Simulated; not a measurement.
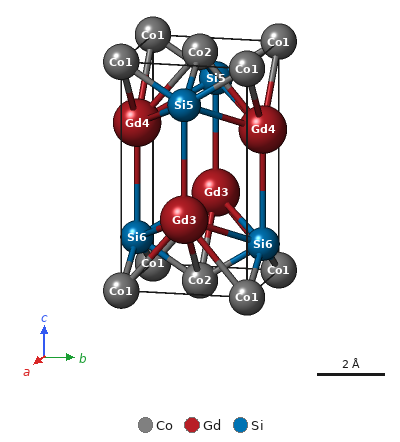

Figure 1. The input geometry (ball-and-stick view of the cell of the calculation, seen slightly off an axis; atoms are numbered from 1 in the order of the input). An atom can appear more than once, as a periodic image.

## Single-point calculation, with input and output: GdCoSi

- system: GdCoSi (6 atoms in the cell)
- method: DFT PBEsol, scalar-relativistic, plane waves, PAW, spin-polarised

The structure derives from a Materials Project entry. Figures and captions count atoms from 1; the log counts them from 0 in places.

**Input file**
```yaml
crystal:
  lattice:
    - [3.90149128, 0.0, 0.0]
    - [0.0, 3.90149128, 0.0]
    - [0.0, 0.0, 7.04483634]
  atoms:
    - { symbol: Co, position: [0.0, 0.0, 0.0], spin: 1.5 }
    - { symbol: Co, position: [0.5, 0.5, 0.0], spin: 1.5 }
    - { symbol: Gd, position: [0.0, 0.5, 0.32519204], spin: 7.0 }
    - { symbol: Gd, position: [0.5, 0.0, 0.67480796], spin: 7.0 }
    - { symbol: Si, position: [0.0, 0.5, 0.8252829] }
    - { symbol: Si, position: [0.5, 0.0, 0.1747171] }
basis:
  ecutwfc: 420
kpoints:
  mp_grid: { grid: [6, 6, 4] }
hamiltonian:
  xc: pbesol
scf:
  occupations: { method: gaussian, width: 0.1 }
  lower_state_search: "off"
output:
  forces: true
  stress: true
  eigenvalues: true
  populations: true
  hubbard: { sites: [{ species: Gd, l: f }] }
magnetization:
  spin_polarized: true
```

Launched with:
```bash
dft run input.yaml --threads 8 --pin off --max-ram 14336MiB --backend cpu --events-out ev --progress --plain --runs-dir out
```

**What the program printed**
```
Gd: projections on atomic orbitals take those of the free atom [Kr 4d10] 4f7 5s2 5p6 5d1 6s2, of charge +0.00 (hamiltonian.pseudopotentials.projection_atoms); the dataset's partial waves leave at most 2.5e-4 of an orbital's norm unspanned inside its sphere
Engine: dft, aarch64-unknown-linux-gnu
Pseudopotentials: kind: paw
Pseudopotential: Co, paw, valence charge 17, recommended cutoff 420 eV (normal), Co.paw
Pseudopotential: Gd, paw, valence charge 18, recommended cutoff 420 eV (normal), Gd.paw
Pseudopotential: Si, paw, valence charge 4, recommended cutoff 420 eV (normal), Si.paw
Functional definition: PBEsol
  exchange = pbesol_x
  correlation = pbesol_c
Crystal: 6 atoms, lattice volume = 107.234 Å³
Basis set: ecut = 420 eV, 2127 PW (Γ), exchange–correlation on 54×54×96 points (8 copies of the dense FFT grid, shifted against one another)
Bands: 57, of which v1, the nominal top of the filled ones, is band 39 counted from 1 (38 counted from 0)
Symmetry: 16 space group operations
Space group: P4/nmm (ITA 129), of the structure as read, at distance tolerance 4.8e-5 Å
Magnetic group: BNS 129.411 (UNI 1071), of the structure as read, at distance tolerance 4.8e-5 Å
k-points: 30 of 144
Non-local potential: Co, projectors of the file, l = 0: 3, l = 1: 2, l = 2: 3, l = 3: 1
Non-local potential: Gd, projectors of the file, l = 0: 3, l = 1: 2, l = 2: 2, l = 3: 3
Non-local potential: Si, projectors of the file, l = 0: 2, l = 1: 2, l = 2: 2
PAW form: soft (Blöchl's): semilocal exchange-correlation on the pseudo side does not see the compensation charge
PAW frozen core: Co, regenerated for the run's functional, and the local potential with it (the file was generated under x = pbe(κ = 0.804, μ = 0.2195149727645171), c = pbe(β = 0.06672455060314922))
PAW frozen core: Gd, regenerated for the run's functional, and the local potential with it (the file was generated under x = pbe(κ = 0.804, μ = 0.2195149727645171), c = pbe(β = 0.06672455060314922))
PAW frozen core: Si, regenerated for the run's functional, and the local potential with it (the file was generated under x = pbe(κ = 0.804, μ = 0.2195149727645171), c = pbe(β = 0.06672455060314922))
PAW one-centre angular grid: Co, 590 points (default); XC on 64 Gauss nodes
PAW one-centre angular grid: Gd, 590 points (default); XC on 64 Gauss nodes
PAW one-centre angular grid: Si, 110 points (default); XC on 64 Gauss nodes
Initial density: superposition of atomic densities (chi_scale 0.1, normalization cell, long waves kept (reshape's long-wave potential 0.10 eV rms))
Starting moments: Σ|m| = 17 μB on 4 of 6 sites
Initial wavefunctions: pseudopotential atomic-orbital guess
Functional: x = pbesol(κ = 0.804, μ = 0.12345679012345678), c = pbesol(β = 0.046)
SCF iter   1: F=—  HF=-29886.401930 eV  |F-HF|=—  |Δ(HF+E_count)|=         —  Δρ=2.32e-1 (↑2.32e-1 ↓2.25e-1)  dr2=5.19e1  dr2_m=3.76e1  M=16.679 μB ∫|m|=16.976 μB  β_m=0.30  ethr=3.10e-3  ⟨swp⟩=6.2  Hψ=13206  notcnv=0  defer=5
preconditioner: auto → Kerker (q_TF=auto, 2.587 Å⁻¹)  [metal: Δε(μ)=0.009 eV  Ē_g=8.765 eV  σ=0.100 eV  W_gap=0.05  n_scr=36 (ndim 8)  ℏωp=27.3 eV  f_vac=0.000  D(μ)=8.40/eV (n_scr^D=108)]
spin=Collinear: Kerker preconditioning applied to the charge; magnetization (m = ρ↑ − ρ↓) channel mixes plain (no charge-response kernel on spin).
SCF iter   2: F=—  HF=-29890.197685 eV  |F-HF|=—  |Δ(HF+E_count)|=    3.80e0  Δρ=2.44e-1 (↑1.46e-1 ↓2.44e-1)  dr2=5.87e1  dr2_m=2.56e1  M=15.422 μB ∫|m|=15.521 μB  β_m=0.30  ethr=3.10e-3  ⟨swp⟩=3.5  Hψ=8865  notcnv=0  defer=286
SCF iter   3: F=—  HF=-29887.957748 eV  |F-HF|=—  |Δ(HF+E_count)|=    2.24e0  Δρ=1.25e-1 (↑9.90e-2 ↓1.25e-1)  dr2=2.44e0  dr2_m=1.22e1  M=15.718 μB ∫|m|=15.945 μB  β_m=0.30  ethr=3.10e-3  ⟨swp⟩=2.9  Hψ=7589  notcnv=0  defer=331
SCF iter   4: F=—  HF=-29888.702080 eV  |F-HF|=—  |Δ(HF+E_count)|=   7.44e-1  Δρ=8.96e-2 (↑8.96e-2 ↓7.10e-2)  dr2=9.53e-1  dr2_m=6.12e0  M=15.320 μB ∫|m|=15.587 μB  β_m=0.30  ethr=3.10e-3  ⟨swp⟩=2.8  Hψ=5866  notcnv=0  defer=306
SCF iter   5: F=—  HF=-29889.131163 eV  |F-HF|=—  |Δ(HF+E_count)|=   4.29e-1  Δρ=7.38e-2 (↑5.20e-2 ↓7.38e-2)  dr2=2.02e0  dr2_m=3.70e0  M=15.460 μB ∫|m|=15.673 μB  β_m=0.30  ethr=1.22e-3  ⟨swp⟩=2.9  Hψ=5847  notcnv=0  defer=307
SCF iter   6: F=—  HF=-29889.258937 eV  |F-HF|=—  |Δ(HF+E_count)|=   1.28e-1  Δρ=4.91e-2 (↑4.32e-2 ↓4.91e-2)  dr2=1.13e-1  dr2_m=2.08e0  M=15.382 μB ∫|m|=15.602 μB  β_m=0.30  ethr=1.22e-3  ⟨swp⟩=2.3  Hψ=4500  notcnv=0  defer=302
SCF iter   7: F=—  HF=-29889.378469 eV  |F-HF|=—  |Δ(HF+E_count)|=   1.20e-1  Δρ=3.59e-2 (↑3.59e-2 ↓3.32e-2)  dr2=1.39e-2  dr2_m=1.17e0  M=15.164 μB ∫|m|=15.395 μB  β_m=0.30  ethr=1.45e-4  ⟨swp⟩=2.1  Hψ=5430  notcnv=0  defer=302
SCF iter   8: F=—  HF=-29889.487366 eV  |F-HF|=—  |Δ(HF+E_count)|=   1.09e-1  Δρ=3.61e-2 (↑3.61e-2 ↓1.85e-2)  dr2=5.88e-1  dr2_m=7.05e-1  M=14.944 μB ∫|m|=15.184 μB  β_m=0.30  ethr=1.78e-5  ⟨swp⟩=2.0  Hψ=5797  notcnv=0  defer=302
Mixer restart at iter 8: flushing history
spin-set hold released at iteration 8 (site moments contracting): the magnetisation degrees of freedom join the quasi-Newton model from the next iteration; the mixer history was flushed
SCF iter   9: F=—  HF=-29889.536851 eV  |F-HF|=—  |Δ(HF+E_count)|=   4.95e-2  Δρ=2.82e-2 (↑1.59e-2 ↓2.82e-2)  dr2=4.74e-1  dr2_m=3.82e-1  M=15.049 μB ∫|m|=15.243 μB  β_m=0.43  ethr=1.78e-5  ⟨swp⟩=2.2  Hψ=6646  notcnv=0  defer=302
SCF iter  10: F=—  HF=-29889.668972 eV  |F-HF|=—  |Δ(HF+E_count)|=   1.32e-1  Δρ=4.00e-2 (↑4.00e-2 ↓1.24e-2)  dr2=2.59e0  dr2_m=2.54e-1  M=14.795 μB ∫|m|=15.011 μB  β_m=0.15  ethr=1.78e-5  ⟨swp⟩=3.2  Hψ=7482  notcnv=0  defer=302  recentre
SCF iter  11: F=—  HF=-29889.540561 eV  |F-HF|=—  |Δ(HF+E_count)|=   1.28e-1  Δρ=1.56e-2 (↑1.56e-2 ↓1.48e-2)  dr2=1.13e-2  dr2_m=2.26e-1  M=14.870 μB ∫|m|=15.068 μB  β_m=0.33  ethr=1.78e-5  ⟨swp⟩=2.7  Hψ=6821  notcnv=0  defer=314
SCF iter  12: F=—  HF=-29889.579451 eV  |F-HF|=—  |Δ(HF+E_count)|=   3.89e-2  Δρ=6.51e-3 (↑4.08e-3 ↓6.51e-3)  dr2=6.08e-3  dr2_m=2.70e-2  M=14.688 μB ∫|m|=14.871 μB  β_m=0.63  ethr=1.44e-5  ⟨swp⟩=2.0  Hψ=6335  notcnv=0  defer=314
SCF iter  13: F=—  HF=-29889.587362 eV  |F-HF|=—  |Δ(HF+E_count)|=   7.91e-3  Δρ=4.19e-3 (↑4.19e-3 ↓2.27e-3)  dr2=7.83e-3  dr2_m=8.65e-3  M=14.653 μB ∫|m|=14.886 μB  β_m=0.67  ethr=7.80e-6  ⟨swp⟩=2.0  Hψ=5365  notcnv=0  defer=314
SCF iter  14: F=—  HF=-29889.588038 eV  |F-HF|=—  |Δ(HF+E_count)|=   6.76e-4  Δρ=2.63e-3 (↑1.30e-3 ↓2.63e-3)  dr2=1.32e-2  dr2_m=7.33e-4  M=14.603 μB ∫|m|=14.982 μB  β_m=0.64  ethr=7.80e-6  ⟨swp⟩=2.0  Hψ=5268  notcnv=0  defer=314
SCF iter  15: F=—  HF=-29889.587801 eV  |F-HF|=—  |Δ(HF+E_count)|=   2.37e-4  Δρ=8.30e-4 (↑8.30e-4 ↓3.69e-4)  dr2=1.54e-3  dr2_m=7.13e-5  M=14.621 μB ∫|m|=14.952 μB  β_m=0.82  ethr=7.80e-6  ⟨swp⟩=1.4  Hψ=3601  notcnv=0  defer=310
SCF iter  16: F=—  HF=-29889.587782 eV  |F-HF|=—  |Δ(HF+E_count)|=   1.91e-5  Δρ=3.77e-4 (↑3.77e-4 ↓1.24e-4)  dr2=3.13e-4  dr2_m=2.14e-5  M=14.624 μB ∫|m|=14.960 μB  β_m=0.65  ethr=1.97e-6  ⟨swp⟩=1.1  Hψ=3159  notcnv=0  defer=308
SCF iter  17: F=—  HF=-29889.587773 eV  |F-HF|=—  |Δ(HF+E_count)|=   9.03e-6  Δρ=1.34e-4 (↑1.34e-4 ↓3.66e-5)  dr2=2.85e-5  dr2_m=6.33e-6  M=14.625 μB ∫|m|=14.964 μB  β_m=0.69  ethr=4.01e-7  ⟨swp⟩=1.2  Hψ=3165  notcnv=0  defer=308
SCF iter  18: F=—  HF=-29889.587761 eV  |F-HF|=—  |Δ(HF+E_count)|=   1.22e-5  Δρ=7.04e-5 (↑7.04e-5 ↓2.93e-5)  dr2=1.29e-5  dr2_m=4.88e-7  M=14.625 μB ∫|m|=14.968 μB  β_m=0.66  ethr=3.66e-8  ⟨swp⟩=1.8  Hψ=3436  notcnv=0  defer=308
SCF iter  19: F=—  HF=-29889.587760 eV  |F-HF|=—  |Δ(HF+E_count)|=   2.08e-7  Δρ=8.42e-6 (↑8.02e-6 ↓8.42e-6)  dr2=2.49e-7  dr2_m=1.01e-8  M=14.626 μB ∫|m|=14.970 μB  β_m=0.83  ethr=1.66e-8  ⟨swp⟩=1.5  Hψ=3392  notcnv=0  defer=308
SCF iter  20: F=-29889.587760 eV  HF=-29889.587760 eV  |F-HF|=5.26e-9  |Δ(HF+E_count)|=   7.64e-9  Δρ=1.85e-6 (↑1.85e-6 ↓1.33e-6)  dr2=1.11e-8  dr2_m=1.25e-9  M=14.626 μB ∫|m|=14.970 μB  ethr=1.28e-10  ⟨swp⟩=11.9  Hψ=15228  notcnv=0
SCF 1 converged in 20 iterations: F = -29889.587760 eV  dr2 = 1.11e-8
  greatest PAW one-centre occupation: 1.000 electrons in one spin orbital (limit 2), on the Co atom at site 1 (counted from 0), in its partial waves of l = 1
```

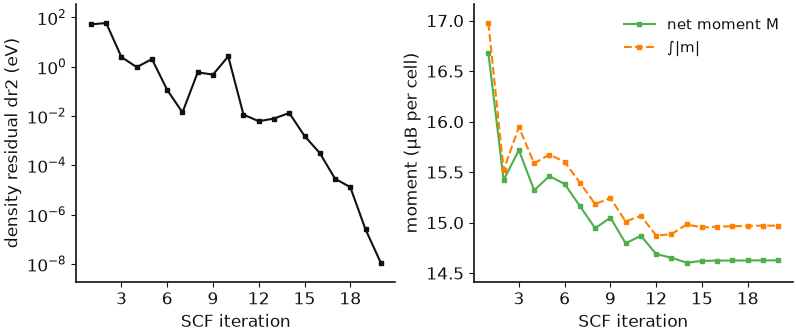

Figure 2. Convergence of the self-consistent field: density residual dr2 and magnetic moment against the SCF iteration. The residual falls unevenly and jumps up by a factor of two or more 3 times on the way down. The net moment goes from 16.7 to 14.6 μB per cell.

```
SCF converged after 20 iterations
Magnetization: 14.6261 μB (46.3131 up, 31.6869 down)
Absolute magnetization: 14.9711 μB (∫|ρ↑−ρ↓|, with the PAW one-centre terms)
Spin contamination: 0.1009 ħ² per cell (⟨S²⟩ above its minimum at these occupations)
Per-site moments (μB) at R_I (Å): [(-0.06606932727425828, 0.9514729491846896), (-0.06606932727425817, 0.9514729491846896), (7.050677259018868, 1.219115003013866), (7.050677259018869, 1.219115003013866), (-0.011944161393107717, 0.9514729491846896), (-0.011944161393106965, 0.9514729491846898)]
Free energy (F): -29889.587760 eV
Harris-Foulkes:  -29889.587760 eV  (|F-HF|=5.26e-9)
Internal energy: -29889.563507 eV  (E = F + TS)
E sigma→0 (E₀):  -29889.575634 eV
Entropy (-TS):   -0.024253 eV (-4.042 meV/atom)
Fermi energy:    13.849679 eV
--- Per-component energies (eV) ---
  E_band       = -572.467333
  E_kinetic    = 1808.363453
  E_local      = -12725.340778  (includes V_loc(G=0)·N_el)
  E_nonlocal   = 1543.682865
  E_hartree    = 5503.759124
  E_xc         = -893.969234
  E_vxc        = -1015.139892  (∫ρ·V_xc dr)
  E_paw        = -16656.601046  (= ΣΔE_a)
  E_vpaw       = -1191.556497  (= ΣTr[D̂ρ^β])
  E_aug_tail   = 0.000126  (compensation charges beyond the density's cutoff)
  E_ewald      = -8471.220319
  E_core_change = 1.762301  (= ΣΔE_core)
  E_smearing   = -0.024253  (= −TS)
  E_closure    = 0.000000  (closes the sum)
  Σ components = -29889.587760   (vs F -29889.587760, Δ=0.00e0)
--- Forces (eV/Å), atoms counted from 1 ---
  atom   1  Co     0.00000000     0.00000000     0.00000000
  atom   2  Co     0.00000000     0.00000000    -0.00000000
  atom   3  Gd     0.00000000     0.00000000    -0.36630139
  atom   4  Gd     0.00000000     0.00000000     0.36630139
  atom   5  Si     0.00000000     0.00000000    -0.13836967
  atom   6  Si     0.00000000     0.00000000     0.13836967
  max |Σ_I F_I| component: 0.00e0 eV/Å
--- Stress (GPa, compression-positive) ---
       -4.203228       0.000000       0.000000
        0.000000      -4.203228       0.000000
        0.000000       0.000000      -4.122388
  P = ⅓ Tr σ = -4.1763 GPa (-41.763 kbar)
--- Band table (eV; the first three rows and the last of 60) ---
  k-point 0 ↑: bands = ["-80.6811", "-80.6715", "-44.1932", "-44.1932", "-44.1384", "-44.1384", "-44.0069", "-43.9953", "-30.8488", "-30.8172", "-8.4421", "-8.2787", "-8.2787", "-8.1984", "-8.1555", "-8.1555", "3.7270", "5.9464", "8.9343", "9.5276", "9.5505", "9.5519", "9.5519", "9.5638", "9.5639", "9.5639", "9.6032", "9.6032", "9.6085", "9.6147", "9.6147", "9.6173", "9.6271", "10.0811", "10.7353", "10.7353", "11.0052", "11.4847", "11.9204", "11.9204", "12.6085", "13.0915", "13.1057", "13.1057", "13.6369", "13.6761", "13.9573", "14.1220", "15.5431", "16.5668", "16.5668", "16.5970", "16.8918", "16.8918", "17.3279", "18.6715", "19.0867"]
  k-point 1 ↑: bands = ["-80.6811", "-80.6715", "-44.1932", "-44.1932", "-44.1384", "-44.1384", "-44.0069", "-43.9953", "-30.8485", "-30.8175", "-8.4326", "-8.2787", "-8.2787", "-8.2093", "-8.1554", "-8.1554", "3.8326", "5.8054", "8.9889", "9.5085", "9.5352", "9.5504", "9.5504", "9.5579", "9.5579", "9.5583", "9.5940", "9.5983", "9.6104", "9.6104", "9.6170", "9.6170", "9.6175", "9.9039", "10.7329", "10.7329", "11.0098", "11.6351", "11.9085", "11.9085", "12.7890", "13.0511", "13.1458", "13.1458", "13.2373", "13.5511", "13.6761", "14.7637", "16.1240", "16.2461", "16.2461", "16.5089", "17.1286", "17.1286", "17.4287", "18.9696", "19.1986"]
  k-point 2 ↑: bands = ["-80.6810", "-80.6715", "-44.1932", "-44.1932", "-44.1384", "-44.1384", "-44.0069", "-43.9953", "-30.8483", "-30.8177", "-8.4221", "-8.2788", "-8.2788", "-8.2213", "-8.1554", "-8.1554", "3.9563", "5.6415", "9.2502", "9.2639", "9.5494", "9.5498", "9.5498", "9.5525", "9.5525", "9.5699", "9.5732", "9.6025", "9.6042", "9.6158", "9.6158", "9.6196", "9.6196", "9.6998", "10.7305", "10.7305", "11.0143", "11.8715", "11.8966", "11.8966", "12.6800", "12.8866", "13.1206", "13.1884", "13.1884", "13.6183", "13.6761", "15.0428", "16.0265", "16.0265", "16.4366", "16.6735", "17.3047", "17.3047", "17.5137", "19.5717", "19.7891"]
  k-point 29 ↓: bands = ["-80.7534", "-80.7534", "-44.2687", "-44.2687", "-44.2026", "-44.2026", "-44.0891", "-44.0891", "-27.7151", "-27.7151", "-6.2610", "-6.2610", "-6.0491", "-6.0491", "-5.9801", "-5.9801", "6.2212", "6.2212", "8.8734", "8.8734", "11.1239", "11.1239", "11.6006", "11.6006", "11.8300", "11.8300", "12.0864", "12.0864", "12.7522", "12.7522", "12.8591", "12.8591", "14.0990", "14.0990", "14.6469", "14.6469", "14.6909", "14.6909", "14.7576", "14.7576", "14.7618", "14.7618", "14.8069", "14.8069", "14.8296", "14.8296", "14.8561", "14.8561", "15.1037", "15.1037", "19.4598", "19.4598", "20.0103", "20.0103", "20.0821", "20.0821", "20.1107"]
--- Löwdin populations: 6 sites ---
  site symbol       q [e]    m [muB]
     0     Co     16.5388    -0.0667
     1     Co     16.5388    -0.0667
     2     Gd     17.8831     7.3650
     3     Gd     17.8831     7.3650
     4     Si      4.3034    -0.0057
     5     Si      4.3034    -0.0057
  spilling = 0.007044 (of n_electrons = 78.000000)
--- Occupation matrices: 2 shells (Löwdin-built; ε = 2.00e-2, provisional) ---
  Gd2 f_4F: site group C4v (4mm)
  Gd2 f_4F up     Tr n = 6.9916  λ = 0.998 0.998 0.999 0.999 0.999 0.999 0.999  [7× z3 0.14 E(0.57)]
  Gd2 f_4F dn     Tr n = 0.1093  λ = 0.008 0.010 0.010 0.015 0.018 0.024 0.024  [7× z3 0.14 E(0.57)]
  Gd3 f_4F: site group C4v (4mm)
  Gd3 f_4F up     Tr n = 6.9916  λ = 0.998 0.998 0.999 0.999 0.999 0.999 0.999  [7× z3 0.14 E(0.57)]
  Gd3 f_4F dn     Tr n = 0.1093  λ = 0.008 0.010 0.010 0.015 0.018 0.024 0.024  [7× z3 0.14 E(0.57)]
  Tr n, λ and their labels are of the run-group-symmetrised matrices; stabiliser: 16 of 32 elements of G0×{1,Θ} (closed), max defect 2.7e-15 at τ = 4.2e-3
```

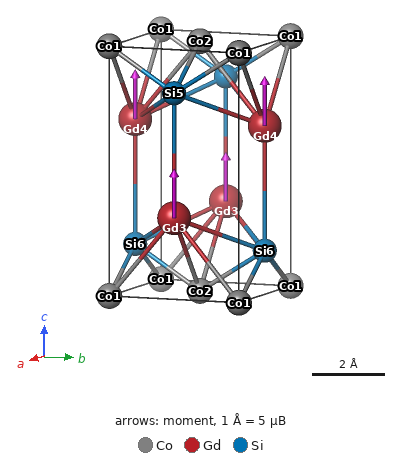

Figure 3. Magnetic moments of the sites as pink arrows (ball-and-stick view of the cell of the calculation, seen slightly off an axis; atoms are numbered from 1 in the order of the input); small moments hardly show. The run is collinear, so the axis drawn is arbitrary. Site moments: Gd3, Gd4 (7.05 μB); Co1, Co2 (−0.07 μB). They are counted near the atoms and needn't add up to the moment of the cell.

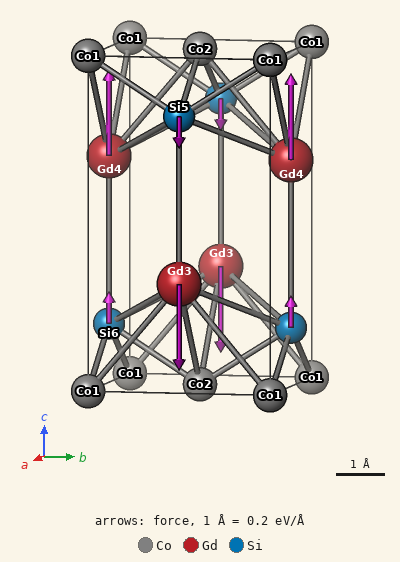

Figure 4. Forces on the atoms as pink arrows (ball-and-stick view of the cell of the calculation, seen at an oblique angle; atoms are numbered from 1 in the order of the input). The largest act on Gd3, Gd4 (0.37 eV/Å); Si5, Si6 (0.14 eV/Å). The geometry is not a stationary point of this energy.

**Key numbers**

| quantity | value |
| --- | --- |
| outcome | converged |
| space group (tolerance 0.01 Å) | P4/nmm (129) |
| electrons treated | 78 |
| free energy | −29889.5878 eV |
| Fermi energy | 13.850 eV |
| gap on the k-point mesh | none (metallic) |
| net moment of the cell | 14.63 μB |
| integrated absolute moment | 14.97 μB |
| pressure | −4.18 GPa |
| largest force (length of the vector) | 0.366 eV/Å |
| hardware | 8 threads of Arm Neoverse V2, 24 GiB of memory available, shared host |
| wall time | 6.6 s (CPU time 48 s) |
| peak memory | 0.81 GiB |

**Notes**

The electronic state found may not be the lowest one.
